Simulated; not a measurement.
**C18H18LaN3O6: single-point calculation**

System: C18H18LaN3O6 (La(3-CNacac)3), multiplicity 3.
Method: UKS r2SCAN-D4/def2-TZVP.

The geometry comes from this level: PBE-D4/def2-SVP.

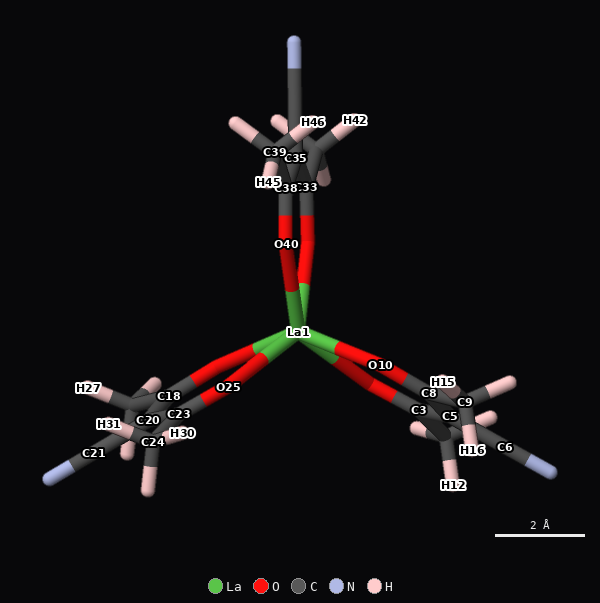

**Figure 1.** The structure as given in the input (stick view, seen at an oblique angle; atoms are numbered from 1 in the order of the input). Sticks mark near contacts. Bond lengths as drawn: C–C 1.43 to 1.51 Å, C–H 1.10 to 1.11 Å, C–N 1.18 Å, C–O 1.27 Å and La–O 2.43 Å.

**Results in brief**

- outcome: converged
- total energy: −36570.6350 eV
- mean-field energy: −36570.1623 eV
- dispersion energy: −0.4727 eV
- ⟨S²⟩: 2.018
- SCF solution under orbital rotations: stable
- HOMO (either spin): −3.44 eV
- LUMO (either spin): −6.00 eV
- hardware: 2 CPU threads and a GPU, shared host
- wall time: 22 s (CPU time 21 s)
- peak memory: 2 GiB

**Input**
```yaml
crystal:
  periodic: [false, false, false]
  atoms:
    - {symbol: La, position_ang: [-0.002663, -0.000968, 0.004457]}
    - {symbol: O, position_ang: [0.470174, -0.492636, 2.331592]}
    - {symbol: C, position_ang: [1.408838, -0.388722, 3.184082]}
    - {symbol: C, position_ang: [1.149734, -0.884217, 4.585455]}
    - {symbol: C, position_ang: [2.694019, 0.176658, 2.872815]}
    - {symbol: C, position_ang: [3.670454, 0.241390, 3.911526]}
    - {symbol: N, position_ang: [4.477059, 0.297224, 4.766642]}
    - {symbol: C, position_ang: [3.050830, 0.680672, 1.573939]}
    - {symbol: C, position_ang: [4.432461, 1.250258, 1.366494]}
    - {symbol: O, position_ang: [2.255260, 0.670031, 0.581184]}
    - {symbol: H, position_ang: [1.880896, -1.671159, 4.862971]}
    - {symbol: H, position_ang: [1.287236, -0.065428, 5.321466]}
    - {symbol: H, position_ang: [0.122689, -1.284502, 4.655075]}
    - {symbol: H, position_ang: [5.207662, 0.492582, 1.602580]}
    - {symbol: H, position_ang: [4.542647, 1.588486, 0.320857]}
    - {symbol: H, position_ang: [4.612601, 2.098674, 2.058438]}
    - {symbol: O, position_ang: [-2.332341, 0.465400, 0.491592]}
    - {symbol: C, position_ang: [-3.187710, 1.401127, 0.385070]}
    - {symbol: C, position_ang: [-4.589932, 1.136967, 0.875337]}
    - {symbol: C, position_ang: [-2.878361, 2.688207, -0.177135]}
    - {symbol: C, position_ang: [-3.920038, 3.661256, -0.244911]}
    - {symbol: N, position_ang: [-4.777957, 4.464701, -0.303115]}
    - {symbol: C, position_ang: [-1.578308, 3.050301, -0.674101]}
    - {symbol: C, position_ang: [-1.372657, 4.433636, -1.240260]}
    - {symbol: O, position_ang: [-0.583125, 2.257766, -0.660698]}
    - {symbol: H, position_ang: [-4.870489, 1.863531, 1.665511]}
    - {symbol: H, position_ang: [-5.324204, 1.277721, 0.055556]}
    - {symbol: H, position_ang: [-4.658795, 0.107772, 1.270321]}
    - {symbol: H, position_ang: [-1.611200, 5.206478, -0.480904]}
    - {symbol: H, position_ang: [-0.326673, 4.546619, -1.576381]}
    - {symbol: H, position_ang: [-2.063605, 4.614806, -2.089249]}
    - {symbol: O, position_ang: [-0.486761, -2.329301, -0.471693]}
    - {symbol: C, position_ang: [-0.380062, -3.180467, -1.411262]}
    - {symbol: C, position_ang: [-0.869197, -4.584205, -1.153024]}
    - {symbol: C, position_ang: [0.184087, -2.865809, -2.696145]}
    - {symbol: C, position_ang: [0.252743, -3.903225, -3.673698]}
    - {symbol: N, position_ang: [0.311662, -4.757561, -4.480904]}
    - {symbol: C, position_ang: [0.682621, -1.564538, -3.051641]}
    - {symbol: C, position_ang: [1.249376, -1.352651, -4.433780]}
    - {symbol: O, position_ang: [0.667924, -0.572649, -2.255013]}
    - {symbol: H, position_ang: [-1.656592, -4.863756, -1.882920]}
    - {symbol: H, position_ang: [-0.047830, -5.316788, -1.293432]}
    - {symbol: H, position_ang: [-1.267091, -4.656914, -0.125252]}
    - {symbol: H, position_ang: [0.490853, -1.588894, -5.208128]}
    - {symbol: H, position_ang: [1.584581, -0.305876, -4.542318]}
    - {symbol: H, position_ang: [2.099204, -2.041997, -4.617018]}
basis:
  gaussian: {orbitals: def2-TZVP, fitting: {mean_field: def2-universal-jkfit}, initial_orbitals: start.molden}
magnetization: {spin_polarized: true, initial_magnetization: 2}
hamiltonian: {xc: r2scan, dispersion: d4}
scf: {omitted_lower_state_checks: [starts]}
output: {orbitals: {seedname: orbitals}}
```

Launched with:
```bash
dft run in.yaml --threads 2 --pin off --events-out ev --progress --plain --max-ram 32768MiB --backend cuda --devices 0, --max-vram 18GiB
```

**Log**
```
Functional definition: r2SCAN
  name "r2SCAN"
  cite "Furness, Kaplan, Ning, Perdew & Sun, J. Phys. Chem. Lett. 11, 8208 (2020) doi:10.1021/acs.jpclett.0c02405"
  cite "Furness, Kaplan, Ning, Perdew & Sun, J. Phys. Chem. Lett. 11, 9248 (2020) doi:10.1021/acs.jpclett.0c03077"
  parent r2scan
  parameter k0 = 0.174
  parameter k1 = 0.065
  parameter a1 = 4.9479
  exchange = r2scan_x(k0 = k0, k1 = k1, a1 = a1)
  correlation = r2scan_c
these checks for a lower state are left out or cut short: starts
2594 factors; integrals over basis functions are off by at most 8.7e-1 eV
mean field evaluation 1: about -36569.8983 eV, gradient 7.8e0 eV
mean field evaluation 2: about -36570.1249 eV, gradient 2.6e-1 eV
mean field evaluation 4: about -36570.1622 eV, gradient 5.6e-2 eV
mean field evaluation 8: about -36570.1623 eV, gradient 2.6e-5 eV
mean field -36570.16226488 eV, -1343.9286750879 hartree, gradient 1.2e-5 eV, S^2 2.018047; 0 other end points of the search recorded, 0 dependent functions left out
reference -36570.16230368 eV, -1343.9286765138 hartree; 104, 102 occupied and 881, 883 virtual orbitals, 2594 factors
Total energy: -36570.63498255 eV, -1343.9460471421 hartree
Checks for a lower state left out: starts
```

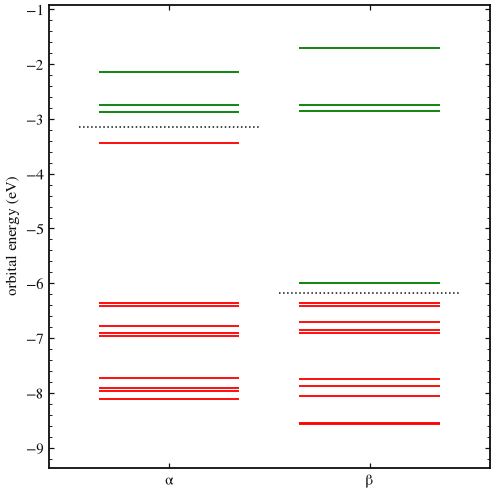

**Figure 2.** Orbital energies near the frontier for α and β spins; the dotted line parts filled from empty levels, and levels within 0.02 eV of each other stand side by side. α: highest filled −3.44 eV, lowest empty −2.87 eV, 0.57 eV apart; β: highest filled −6.36 eV, lowest empty −6.00 eV, 0.36 eV apart.

Hardware used: one NVIDIA H100 GPU, with 2 threads of AMD EPYC 7R13. The machine and GPU were shared, and the program was a development build.
